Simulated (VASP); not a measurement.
# Atoms in CoPtO₂

CoPtO₂ in the monoclinic space group C2/m, a = 4.853 Å, b = 2.840 Å, c = 6.214 Å and β = 104.5°. This is the relaxed structure, by LDA+U in VASP.

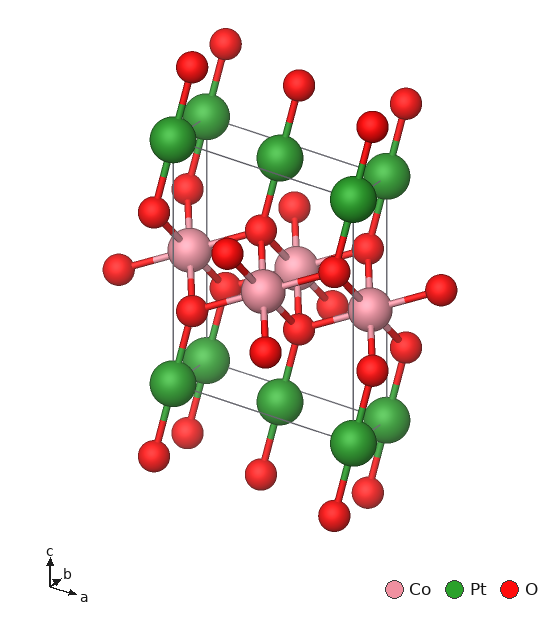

Thin lines mark the conventional cell. Atoms beyond the cell are drawn where they complete the neighbours of those inside.

Each Co has six O neighbours, 1.94–1.95 Å away, at the corners of an octahedron. Around each Pt lie two O, in a straight line, 1.95 Å away. The CoO₆ octahedra share edges with one another. Each O is bound to three Co and one Pt. Taken together, the bonds run through the whole crystal in three dimensions.

With 2 formula units in a cell of 82.9 Å³ the density is 11.46 g/cm³. The structure is taken as given: this run doesn't tell whether it is the form that the compound takes at room conditions.

The run (VASP, cell relaxation, LDA+U, spin-polarised, CoPtO2, 8 atoms, k-mesh 8×5×8, cutoff 520 eV) took 8 min on 8 MPI ranks of Intel Xeon 6975P-C (Granite Rapids), shared host.
